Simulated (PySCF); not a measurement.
# Run report: NSF3, single-point calculation

- system: NSF3, SMILES N#S(F)(F)F
- method: M06-L/def2-SVPD, RKS (PySCF 2.14.0)

The geometry comes from this level: PBE0-D4/def2-TZVP.

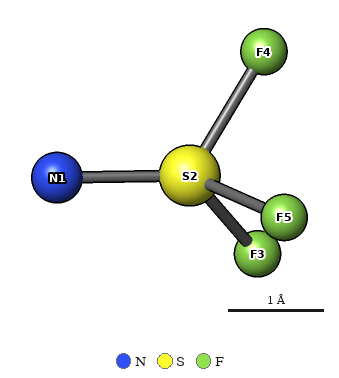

*The structure as given in the input (ball-and-stick view, seen on its broad side; atoms are numbered from 1 in the order of the input).*

Bond lengths as drawn: F–S 1.55 Å and N–S 1.41 Å.

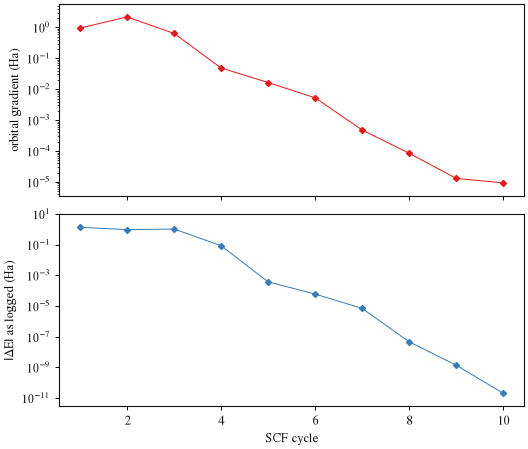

*Convergence of the self-consistent field: orbital gradient and size of the energy change against the SCF cycle.*

The residual comes down, with one marked jump up, by a factor of about 2.5, at step 2.

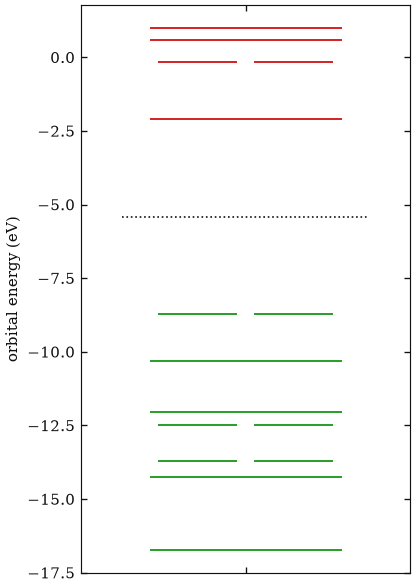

*Orbital energies near the frontier; the dotted line parts filled from empty levels, and levels within 0.02 eV of each other stand side by side.*

Highest filled −8.72 eV, lowest empty −2.09 eV, 6.63 eV apart.

These pictures come from the run below.

## Input file (input.py)
```python
from pyscf import gto, dft

molecule = gto.Mole()
molecule.atom = 'geometry.xyz'
molecule.max_memory = 1860
molecule.basis = 'def2-svpd'
molecule.verbose = 4
molecule.build()

mf = dft.RKS(molecule)
mf.xc = 'm06-l'
mf.grids.level = 5
mf.conv_tol = 1e-10
mf.kernel()
if not mf.converged:
    mf = mf.newton().run(mf.mo_coeff, mf.mo_occ)

energy = mf.e_tot
print(f'total energy: {energy:.8f} hartree')
```

## File geometry.xyz
```
5

N     -0.349630    -0.004150     1.591380
S     -0.047340    -0.000560     0.215490
F      1.023370    -0.939300    -0.408980
F     -1.108620    -0.317610    -0.875740
F      0.482210     1.261610    -0.522150
```

Run as:
```bash
OMP_NUM_THREADS=1 python input.py
```

## Output
```
PySCF version 2.14.0

[INPUT] num. atoms = 5
[INPUT] num. electrons = 50
[INPUT] charge = 0
[INPUT] spin (= nelec alpha-beta = 2S) = 0
[INPUT] symmetry False subgroup None
[INPUT] Mole.unit = angstrom
[INPUT] Symbol           X                Y                Z      unit          X                Y                Z       unit  Magmom
[INPUT]  1 N     -0.349630000000  -0.004150000000   1.591380000000 AA   -0.660704944932  -0.007842363417   3.007272360110 Bohr   0.0
[INPUT]  2 S     -0.047340000000  -0.000560000000   0.215490000000 AA   -0.089459634737  -0.001058246630   0.407217082583 Bohr   0.0
[INPUT]  3 F      1.023370000000  -0.939300000000  -0.408980000000 AA    1.933889024096  -1.775019748804  -0.772860190425 Bohr   0.0
[INPUT]  4 F     -1.108620000000  -0.317610000000  -0.875740000000 AA   -2.094988176215  -0.600195914423  -1.654908756327 Bohr   0.0
[INPUT]  5 F      0.482210000000   1.261610000000  -0.522150000000 AA    0.911244834527   2.384097376013  -0.986720495942 Bohr   0.0

nuclear repulsion = 284.226729033697
number of shells = 46
number of NR pGTOs = 174
number of NR cGTOs = 116
basis = def2-svpd
ecp = {}

******** <class 'pyscf.dft.rks.RKS'> ********
method = RKS
initial guess = minao
damping factor = 0
level_shift factor = 0
DIIS = <class 'pyscf.scf.diis.CDIIS'>
diis_start_cycle = 1
diis_space = 8
diis_damp = 0
SCF conv_tol = 1e-10
SCF conv_tol_grad = None
SCF max_cycles = 50
direct_scf = True
direct_scf_tol = 1e-13
XC library pyscf.dft.libxc version 7.0.0
    S. Lehtola, C. Steigemann, M. J.T. Oliveira, and M. A.L. Marques.,  SoftwareX 7, 1–5 (2018)
XC functionals = m06-l
    Y. Zhao and D. G. Truhlar.,  Theor. Chem. Acc. 120, 215 (2008)
radial grids:
    Treutler-Ahlrichs [JCP 102, 346 (1995); DOI:10.1063/1.469408] (M4) radial grids

becke partition: Becke, JCP 88, 2547 (1988); DOI:10.1063/1.454033
pruning grids: <function nwchem_prune>
grids dens level: 5
symmetrized grids: False
atomic radii adjust function: <function treutler_atomic_radii_adjust>
small_rho_cutoff = 0
Set gradient conv threshold to 1e-05
Initial guess from minao.
tot grids = 216800
init E= -753.09578613264
  HOMO = -0.353891397409996  LUMO = -0.0630944984758646  gap/eV = 7.91299
cycle= 1 E= -751.723829247838  delta_E= 1.37  |g|= 0.951  |ddm|= 2.87
  HOMO = -0.280257720896415  LUMO = -0.112068334603951  gap/eV = 4.57667
cycle= 2 E= -750.770705507058  delta_E= 0.953  |g|= 2.18  |ddm|= 3.62
  HOMO = -0.344940357759313  LUMO = -0.0685061127628419  gap/eV = 7.52216
cycle= 3 E= -751.816971813342  delta_E= -1.05  |g|= 0.635  |ddm|= 3.17
  HOMO = -0.316614832382914  LUMO = -0.0747977622792493  gap/eV = 6.58018
cycle= 4 E= -751.902268864785  delta_E= -0.0853  |g|= 0.0484  |ddm|= 0.592
  HOMO = -0.322305035498503  LUMO = -0.0791773912107745  gap/eV = 6.61584
cycle= 5 E= -751.902642011464  delta_E= -0.000373  |g|= 0.0165  |ddm|= 0.0767
  HOMO = -0.319699405893114  LUMO = -0.0765870273870424  gap/eV = 6.61542
cycle= 6 E= -751.902702545498  delta_E= -6.05e-05  |g|= 0.00528  |ddm|= 0.0224
  HOMO = -0.320504237262286  LUMO = -0.0769345637059224  gap/eV = 6.62787
cycle= 7 E= -751.902709507826  delta_E= -6.96e-06  |g|= 0.00048  |ddm|= 0.00658
  HOMO = -0.320455344532504  LUMO = -0.0768740646110198  gap/eV = 6.62818
cycle= 8 E= -751.902709553929  delta_E= -4.61e-08  |g|= 8.51e-05  |ddm|= 0.000634
  HOMO = -0.320457876015963  LUMO = -0.0768834449657034  gap/eV = 6.62800
cycle= 9 E= -751.902709555314  delta_E= -1.38e-09  |g|= 1.31e-05  |ddm|= 0.000122
  HOMO = -0.320458215430258  LUMO = -0.0768830150926543  gap/eV = 6.62802
cycle= 10 E= -751.902709555334  delta_E= -2.05e-11  |g|= 9.39e-06  |ddm|= 1.55e-05
  HOMO = -0.32045885217859  LUMO = -0.0768829535853133  gap/eV = 6.62804
Extra cycle  E= -751.902709555279  delta_E= 5.5e-11  |g|= 1.96e-05  |ddm|= 2.28e-05
converged SCF energy = -751.902709555279
total energy: -751.90270956 hartree
```

## Results in brief

```json
{"quantity": "outcome", "value": "converged"}
{"quantity": "total energy", "value": "−751.902710 hartree"}
{"quantity": "basis functions", "value": "116"}
{"quantity": "HOMO", "value": "−8.72 eV"}
{"quantity": "LUMO", "value": "−2.09 eV"}
{"quantity": "dipole moment", "value": "1.83 D"}
{"quantity": "hardware", "value": "1 thread of Arm Neoverse V1, 24 GiB of memory available, shared host"}
{"quantity": "wall time", "value": "47 s"}
{"quantity": "peak memory", "value": "0.66 GiB"}
```
